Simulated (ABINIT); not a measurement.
# Quasiparticle gap of Mg2Si (Fm-3m) in ABINIT, part 2 of 3

Wanted: ground state, empty states, screening and self-energy for Mg2Si (Fm-3m).

ABINIT 10.8.3; LDA and many-body steps on it, plane waves. Known limits of the many-body steps: not at the basis limit; mesh may overstate the screening; coarse k mesh.

So far. Step 2 (Ground state): The gap is indirect, with the least direct gap 1.56 eV higher.

## Step 3: Bands along the symmetry lines

Level of this step: DFT, LDA, plane waves, norm-conserving pseudopotentials (ABINIT).

Levels along a band path, at the cheap level, show where the edges lie and whether the meshes to come will hold them.

Contents of run.abi:

```
acell 3*1.0 Angstrom
rprim 
  -0.000000000000 3.175000000000 3.175000000000
  3.175000000000 -0.000000000000 3.175000000000
  3.175000000000 3.175000000000 -0.000000000000
ntypat 2
znucl 12 14
natom 3
typat 1 1 2
xred 
  0.250000000000 0.250000000000 0.250000000000
  0.750000000000 0.750000000000 0.750000000000
  0.000000000000 0.000000000000 0.000000000000
pp_dirpath "pseudos"
pseudos "Mg.upf, Si.upf"
ecut 38
iscf -2
irdden 1
kptopt 0
nkpt 50
kpt 
  0.00000000 0.00000000 0.00000000
  0.06250000 0.00000000 0.06250000
  0.12500000 0.00000000 0.12500000
  0.18750000 0.00000000 0.18750000
  0.25000000 0.00000000 0.25000000
  0.31250000 0.00000000 0.31250000
  0.37500000 0.00000000 0.37500000
  0.43750000 0.00000000 0.43750000
  0.50000000 0.00000000 0.50000000
  0.51562500 0.03125000 0.51562500
  0.53125000 0.06250000 0.53125000
  0.54687500 0.09375000 0.54687500
  0.56250000 0.12500000 0.56250000
  0.57812500 0.15625000 0.57812500
  0.59375000 0.18750000 0.59375000
  0.60937500 0.21875000 0.60937500
  0.62500000 0.25000000 0.62500000
  0.37500000 0.37500000 0.75000000
  0.32812500 0.32812500 0.65625000
  0.28125000 0.28125000 0.56250000
  0.23437500 0.23437500 0.46875000
  0.18750000 0.18750000 0.37500000
  0.14062500 0.14062500 0.28125000
  0.09375000 0.09375000 0.18750000
  0.04687500 0.04687500 0.09375000
  0.00000000 0.00000000 0.00000000
  0.06250000 0.06250000 0.06250000
  0.12500000 0.12500000 0.12500000
  0.18750000 0.18750000 0.18750000
  0.25000000 0.25000000 0.25000000
  0.31250000 0.31250000 0.31250000
  0.37500000 0.37500000 0.37500000
  0.43750000 0.43750000 0.43750000
  0.50000000 0.50000000 0.50000000
  0.50000000 0.46875000 0.53125000
  0.50000000 0.43750000 0.56250000
  0.50000000 0.40625000 0.59375000
  0.50000000 0.37500000 0.62500000
  0.50000000 0.34375000 0.65625000
  0.50000000 0.31250000 0.68750000
  0.50000000 0.28125000 0.71875000
  0.50000000 0.25000000 0.75000000
  0.50000000 0.21875000 0.71875000
  0.50000000 0.18750000 0.68750000
  0.50000000 0.15625000 0.65625000
  0.50000000 0.12500000 0.62500000
  0.50000000 0.09375000 0.59375000
  0.50000000 0.06250000 0.56250000
  0.50000000 0.03125000 0.53125000
  0.50000000 0.00000000 0.50000000
istwfk *1
nband 22
nbdbuf 5
tolwfr 1e-07
nstep 50
prtwf 0
prtvol 0
indata_prefix "in"
outdata_prefix "out"
tmpdata_prefix "tmp"
```

Command:

```
OMP_NUM_THREADS=1 mpirun -n 4 abinit run.abi > log
```

Numbers of over 12 decimals in the logs are rounded to 6 here.

The log of the run:

```text
.Version 10.8.3 of ABINIT. v10.8.2 released Aug 2026.

 Symmetries : space group Fm -3 m (#225); Bravais cF (face-center cubic)
[... echo of the input left out ...]
== DATASET  1 ==================================================================
-   mpi_nproc: 4, omp_nthreads: 1 (-1 if OMP is not activated)

--- !DatasetInfo
iteration_state: {dtset: 1, }
dimensions: {natom: 3, nkpt: 50, mband: 22, nsppol: 1, nspinor: 1, nspden: 1, mpw: 4909, }
cutoff_energies: {ecut:  38.0, pawecutdg:  -1.0, }
electrons: {nelect:   2.40000000E+01, charge:   0.00000000E+00, occopt:   1.00000000E+00, tsmear:   1.00000000E-02, }

 Real(R)+Recip(G) space primitive vectors, cartesian coordinates (Bohr,Bohr^-1):
 R(1)=  0.0000000  5.9998804  5.9998804  G(1)= -0.0833350  0.0833350  0.0833350
 R(2)=  5.9998804  0.0000000  5.9998804  G(2)=  0.0833350 -0.0833350  0.0833350
 R(3)=  5.9998804  5.9998804  0.0000000  G(3)=  0.0833350  0.0833350 -0.0833350
 Unit cell volume ucvol=  4.3197418E+02 bohr^3
 Angles (23,13,12)=  6.00000000E+01  6.00000000E+01  6.00000000E+01 degrees

 getcut: wavevector=  0.0000  0.0000  0.0000  ngfft=  48  48  48
         ecut(hartree)=     38.000   => boxcut(ratio)=   2.03858

--- Pseudopotential description ------------------------------------------------
- Mg Generated using ONCVPSP code by D. R. Hamann
- 12.00000  10.00000  180309                  znucl, zion, pspdat
12 -1012 1 -1 1510                            pspcod,pspxc,lmax,lloc,mmax
     nproj     2     2     0
  pspatm : epsatm=    9.23542517
         --- l  ekb(1:nproj) -->
             0    2.239033   -0.828749
             1   -6.545315   -2.523783
 pspatm: atomic psp has been read  and splines computed

- Si Generated using ONCVPSP code by D. R. Hamann
- 14.00000   4.00000  180309                  znucl, zion, pspdat
12 -1012 2 -1 1510                            pspcod,pspxc,lmax,lloc,mmax
     nproj     2     2     2
  pspatm : epsatm=    6.67003958
         --- l  ekb(1:nproj) -->
             0    5.565958    0.856966
[...]
pspatm: atomic psp has been read  and splines computed

--------------------------------------------------------------------------------

================================================================================
 prteigrs : about to open file out_EIG
 Non-SCF case, kpt    1 (  0.00000  0.00000  0.00000), residuals and eigenvalues=
  1.62E-08  2.45E-08  9.05E-09  5.14E-08  6.78E-08  8.82E-09  1.60E-08  4.36E-08
  1.79E-08  2.72E-08  3.60E-08  2.10E-08  2.14E-08  2.74E-08  2.28E-08  7.93E-08
  1.29E-08  1.89E-08  3.48E-08  2.01E-08  7.60E-08  1.85E-07
 -2.6173E+00 -2.6171E+00 -1.4205E+00 -1.4205E+00 -1.4205E+00 -1.4199E+00
 -1.4199E+00 -1.4199E+00 -1.8449E-01  1.5124E-01  1.5124E-01  1.5124E-01
[...]
3.7926E-01  4.1596E-01  4.1596E-01  4.1596E-01
 Non-SCF case, kpt    2 (  0.06250  0.00000  0.06250), residuals and eigenvalues=
[...]
3.8856E-01  4.1926E-01  4.1926E-01  4.3589E-01
 Non-SCF case, kpt    3 (  0.12500  0.00000  0.12500), residuals and eigenvalues=
[...]
4.1275E-01  4.2928E-01  4.2928E-01  4.6396E-01
[...]
Non-SCF case, kpt   49 (  0.50000  0.03125  0.53125), residuals and eigenvalues=
[...]
Non-SCF case, kpt   50 (  0.50000  0.00000  0.50000), residuals and eigenvalues=
[...]
--- !ResultsGS
iteration_state: {dtset: 1, }
comment   : Summary of ground state results
lattice_vectors:
- [ -0.0000000,   5.9998804,   5.9998804, ]
- [  5.9998804,  -0.0000000,   5.9998804, ]
- [  5.9998804,   5.9998804,  -0.0000000, ]
lattice_lengths: [   8.48511,    8.48511,    8.48511, ]
lattice_angles: [ 60.000,  60.000,  60.000, ] # degrees, (23, 13, 12)
lattice_volume:   4.3197418E+02
convergence: {deltae:  0.000E+00, res2:  0.000E+00, residm:  9.902E-08, diffor:  0.000E+00, }
etotal    :  -1.22838679E+02
entropy   :   0.00000000E+00
fermie    :   1.51242245E-01
cartesian_stress_tensor: null
pressure_GPa: null
xred      :
- [  2.5000E-01,   2.5000E-01,   2.5000E-01, Mg]
- [  7.5000E-01,   7.5000E-01,   7.5000E-01, Mg]
- [  0.0000E+00,   0.0000E+00,   0.0000E+00, Si]
cartesian_forces: null
force_length_stats: {min: null, max: null, mean: null, }

 Integrated electronic density in atomic spheres:
 ------------------------------------------------
 Atom  Sphere_radius  Integrated_density
[...]
================================================================================

 ----iterations are completed or convergence reached----

 Mean square residual over all n,k,spin=   36.498E-09; max=  99.023E-09
 reduced coordinates (array xred) for    3 atoms
[...]
0.750000000000      0.750000000000      0.750000000000
       0.000000000000      0.000000000000      0.000000000000

 cartesian coordinates (angstrom) at end:
[...]
2      4.762500     4.762500     4.762500
    3      0.000000     0.000000     0.000000
 length scales=  1.889726125908  1.889726125908  1.889726125908 bohr
              =  1.000000000000  1.000000000000  1.000000000000 angstroms
 prteigrs : about to open file out_EIG
 Eigenvalues (hartree) for nkpt=  50  k points:
 kpt#   1, nband= 22, wtk=  1.00000, kpt=  0.0000  0.0000  0.0000 (reduced coord)
[...]
kpt#   2, nband= 22, wtk=  1.00000, kpt=  0.0625  0.0000  0.0625 (reduced coord)
[...]
kpt#   3, nband= 22, wtk=  1.00000, kpt=  0.1250  0.0000  0.1250 (reduced coord)
[...]
kpt#  49, nband= 22, wtk=  1.00000, kpt=  0.5000  0.0313  0.5313 (reduced coord)
[...]
0.44036    0.45785    0.47477    0.49824    0.50421    0.54889
 kpt#  50, nband= 22, wtk=  1.00000, kpt=  0.5000  0.0000  0.5000 (reduced coord)
  -2.61721   -2.61717   -1.42059   -1.42051   -1.42051   -1.41984   -1.41984   -1.41978
  -0.11118   -0.01332    0.07934    0.07934    0.15705    0.16223    0.43883    0.43883
   0.45776    0.45776    0.46877    0.48696    0.49878    0.54475

== END DATASET(S) ==============================================================
================================================================================

 -outvars: echo values of variables after computation  --------
            nband          22
             nkpt          50
          spgroup         225
 [... the other variables as echoed above ...]

 Calculation completed.
```

Run time: 16 s. Hardware: 4 MPI ranks of Arm Neoverse V1, shared host; peak memory 0.35 GiB.

Numbers from this step:

```yaml
gap: 0.1581 eV
k_of_the_valence_top: 0, 0, 0
k_of_the_conduction_bottom: 0.5, 0, 0.5
least_direct_gap: 1.714 eV
```

The gap is 0.158 eV, as in the run before at this level.

Electronic bands along the path, in eV, zero at the top of the highest filled band:

```tsv
point	band 9	band 10	band 11	band 12	band 13	band 14	band 15	band 16
Γ	-9.14	0.00	0.00	0.00	1.71	2.50	2.50	2.50
X	-7.14	-4.48	-1.96	-1.96	0.16	0.30	7.83	7.83
U	-7.16	-4.05	-3.47	-1.64	0.62	2.92	5.82	5.97
jump to K	-7.16	-4.05	-3.47	-1.64	0.62	2.92	5.82	5.97
Γ	-9.14	0.00	0.00	0.00	1.71	2.50	2.50	2.50
L	-7.70	-4.79	-0.71	-0.71	1.12	2.51	2.51	4.91
W	-7.09	-3.64	-3.64	-2.67	2.65	3.48	3.48	3.83
X	-7.14	-4.48	-1.96	-1.96	0.16	0.30	7.83	7.83
```

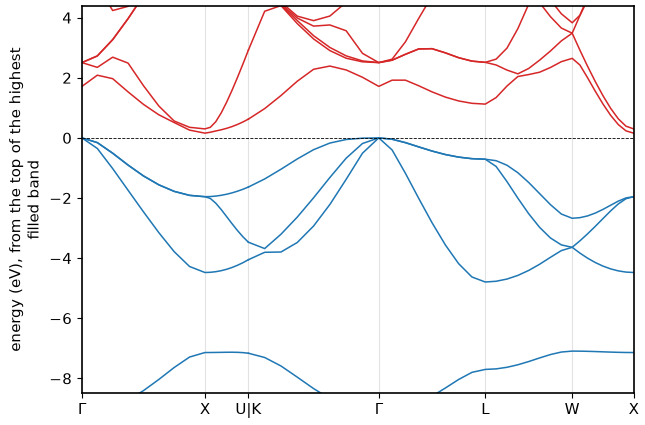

Electronic bands along the path; lines of filled and empty bands in two colours.

## Step 4: Empty states on the mesh, 4×4×4 mesh, 240 bands

The sums over transitions need many empty states on a uniform mesh; this step solves for them.

Contents of run.abi:

```
acell 3*1.0 Angstrom
rprim 
  -0.000000000000 3.175000000000 3.175000000000
  3.175000000000 -0.000000000000 3.175000000000
  3.175000000000 3.175000000000 -0.000000000000
ntypat 2
znucl 12 14
natom 3
typat 1 1 2
xred 
  0.250000000000 0.250000000000 0.250000000000
  0.750000000000 0.750000000000 0.750000000000
  0.000000000000 0.000000000000 0.000000000000
pp_dirpath "pseudos"
pseudos "Mg.upf, Si.upf"
ecut 38
ngkpt 4 4 4
nshiftk 1
shiftk 0 0 0
kptopt 1
chksymbreak 0
irdden 1
istwfk *1
nband 240
prtvol 0
optdriver 6
gwr_task "HDIAGO"
paral_kgb 0
occopt 1
indata_prefix "in"
outdata_prefix "out"
tmpdata_prefix "tmp"
```

The log of the run:

```text
[banner, memory and clock lines left out]
.Version 10.8.3 of ABINIT. v10.8.2 released Aug 2026.

 Symmetries : space group Fm -3 m (#225); Bravais cF (face-center cubic)
[... echo of the input left out ...]
== DATASET  1 ==================================================================
-   mpi_nproc: 4, omp_nthreads: 1 (-1 if OMP is not activated)

--- !DatasetInfo
iteration_state: {dtset: 1, }
dimensions: {natom: 3, nkpt: 8, mband: 240, nsppol: 1, nspinor: 1, nspden: 1, mpw: 4909, }
cutoff_energies: {ecut:  38.0, pawecutdg:  -1.0, }
electrons: {nelect:   2.40000000E+01, charge:   0.00000000E+00, occopt:   1.00000000E+00, tsmear:   1.00000000E-02, }

.Using double precision arithmetic; gwpc =  8

- Reading GS density from: in_DEN

--- Pseudopotential description ------------------------------------------------
- Mg Generated using ONCVPSP code by D. R. Hamann
- 12.00000  10.00000  180309                  znucl, zion, pspdat
12 -1012 1 -1 1510                            pspcod,pspxc,lmax,lloc,mmax
     nproj     2     2     0
  pspatm : epsatm=    9.23542517
         --- l  ekb(1:nproj) -->
             0    2.239033   -0.828749
             1   -6.545315   -2.523783
 pspatm: atomic psp has been read  and splines computed

- Si Generated using ONCVPSP code by D. R. Hamann
- 14.00000   4.00000  180309                  znucl, zion, pspdat
12 -1012 2 -1 1510                            pspcod,pspxc,lmax,lloc,mmax
     nproj     2     2     2
  pspatm : epsatm=    6.67003958
         --- l  ekb(1:nproj) -->
             0    5.565958    0.856966
             1    2.726111    0.629828
             2   -2.124804   -0.444604
 pspatm: atomic psp has been read  and splines computed

   6.03381358E+02                                ecore*ucvol(ha*bohr**3)

 Total charge density [el/Bohr^3]
)     Maximum=    3.3706E+00  at reduced coord.    0.7292    0.7708    0.7917
)     Minimum=    1.2925E-03  at reduced coord.    0.0000    0.0000    0.0000
   Integrated=    2.4000E+01

 === KS gaps after direct diagonalization ===
 Indirect band gap semiconductor
 Fundamental gap:     0.158 (eV)
   VBM:     4.116 (eV) at k: [ 0.0000E+00,  0.0000E+00,  0.0000E+00]
   CBM:     4.274 (eV) at k: [ 5.0000E-01,  5.0000E-01,  0.0000E+00]
 Direct gap:         1.713 (eV) at k: [ 0.0000E+00,  0.0000E+00,  0.0000E+00]

== END DATASET(S) ==============================================================

 -outvars: echo values of variables after computation  --------
           etotal      0.0000000000E+00
            nband         240
             nkpt           8
          spgroup         225
 [... the other variables as echoed above ...]

 Calculation completed.
```

It took 2.4 min on 4 MPI ranks; peak memory 5.3 GiB.

This step gave:

```yaml
gap: 0.1581 eV
k_of_the_valence_top: 0, 0, 0
k_of_the_conduction_bottom: 0.5, 0.5, 0
least_direct_gap: 1.713 eV
k_points_computed: 8
lowest_point_of_the_top_converged_band_above_the_valence_top: 120.8073 eV
```

On this mesh the gap is 0.158 eV.

## Step 5: Screening, 4×4×4 mesh, 232 bands, screening to 179.6 eV

The RPA dielectric matrix is built and inverted for each q.

This step: RPA screening on LDA, plane waves, norm-conserving pseudopotentials.

Changes to run.abi since step 4:

```diff
@@ -21,10 +21,11 @@
 chksymbreak 0
-irdden 1
 istwfk *1
-nband 240
-prtvol 0
-optdriver 6
-gwr_task "HDIAGO"
-paral_kgb 0
 occopt 1
+irdwfk 1
+optdriver 3
+nband 232
+ecuteps 6.6
+inclvkb 2
+awtr 1
+symchi 1
 indata_prefix "in"
```

The log of the run:

```text
.Version 10.8.3 of ABINIT. v10.8.2 released Aug 2026.

 Symmetries : space group Fm -3 m (#225); Bravais cF (face-center cubic)
[... echo of the input left out ...]
== DATASET  1 ==================================================================
-   mpi_nproc: 4, omp_nthreads: 1 (-1 if OMP is not activated)

--- !DatasetInfo
iteration_state: {dtset: 1, }
dimensions: {natom: 3, nkpt: 8, mband: 232, nsppol: 1, nspinor: 1, nspden: 1, mpw: 4909, }
cutoff_energies: {ecut:  38.0, pawecutdg:  -1.0, }
electrons: {nelect:   2.40000000E+01, charge:   0.00000000E+00, occopt:   1.00000000E+00, tsmear:   1.00000000E-02, }

 SCREENING: Calculation of the susceptibility and dielectric matrices

 Based on a program developped by R.W. Godby, V. Olevano, G. Onida, and L. Reining.
 Incorporated in ABINIT by V. Olevano, G.-M. Rignanese, and M. Torrent.
.Using double precision arithmetic ; gwpc =  8

[... cell and pseudopotentials left out ...]
--------------------------------------------------------------------------------

 ==== K-mesh for the wavefunctions ====
 Number of points in the irreducible wedge :     8
[... list of points left out ...]
 Together with 48 symmetry operations and time-reversal symmetry
 yields    64 points in the full Brillouin Zone.

 ==== Q-mesh for the screening function ====
 Number of points in the irreducible wedge :     8
[... list of points left out ...]
 Together with 48 symmetry operations and time-reversal symmetry
 yields    64 points in the full Brillouin Zone.

 setmesh: FFT mesh size selected  =    36x   36x   36
          total number of points  =        46656

 vcoul_init : cutoff-mode = AUXILIARY_FUNCTION
 q-points for optical limit:   1
     1)      0.000010    0.000020    0.000030

- screening: taking advantage of time-reversal symmetry
- Maximum band index for partially occupied states nbvw = 12
- Remaining bands to be divided among processors   nbcw = 220
- Number of bands treated by each node ~55

 Number of electrons calculated from density =   24.0000; Expected =   24.0000
 average of density, n =  0.055559
 r_s =    1.6257
 omega_plasma =   22.7370 [eV]

 calculating chi0 at frequencies [eV] :
  1    0.000000E+00    0.000000E+00
  2    0.000000E+00    2.273696E+01

--------------------------------------------------------------------------------
  q-point number  1        q = ( 0.000000, 0.000000, 0.000000) [r.l.u.]
--------------------------------------------------------------------------------
[... chi0 elements left out ...]
 For q-point:  0.000010 0.000020 0.000030
  dielectric constant =  30.8891
  dielectric constant without local fields =  35.1115

  Average fulfillment of the sum rule on Im[epsilon] for q-point    1 :     72.40  [%]
[... wings left out ...]
  q-point number  2        q = ( 0.250000, 0.000000, 0.000000) [r.l.u.]
--------------------------------------------------------------------------------
[... chi0 elements left out ...]
  Average fulfillment of the sum rule on Im[epsilon] for q-point    2 :     77.82  [%]

 [... 6 further q-points ...]
```

Run time: 2.1 min. Hardware: 4 MPI ranks; peak memory 2.2 GiB.

This step gave:

| Property | Result |
| --- | --- |
| ε∞ with local fields, on this mesh, along the program's q direction | 30.89 |
| the same without local fields | 35.11 |
| plasma frequency | 22.74 eV |
| plane waves in the screening matrix | 339 |

Local fields lower ε∞ by 12 %.

[end of part 2 of 3]

[Paths, hosts, dates, memory and timing lines, banners, echoed tables and standing remarks are left out of the program output.]

[Logs are printed without paths, hosts, clocks, repeated set-up lines and the standing remarks that a program may print on its own settings, such as how far it seeks lower states.]

[Runs of the session that timed out or met a known fault of the program may be left out.]

[Hosts, paths, dates, database ids (printed as entryN), source tags and the programs' standing remarks are cut or masked in the printed files.]

[G0W0 gaps are taken among the corrected bands and points alone; a level outside them can change the order at an edge.]

[Where the unnamed code stands beside ABINIT at settings called matched, ABINIT's density can come from a denser mesh and the files from another edition; pairs whose starting gaps differed by over 0.03 eV were left out, so agreement reads better than it is.]
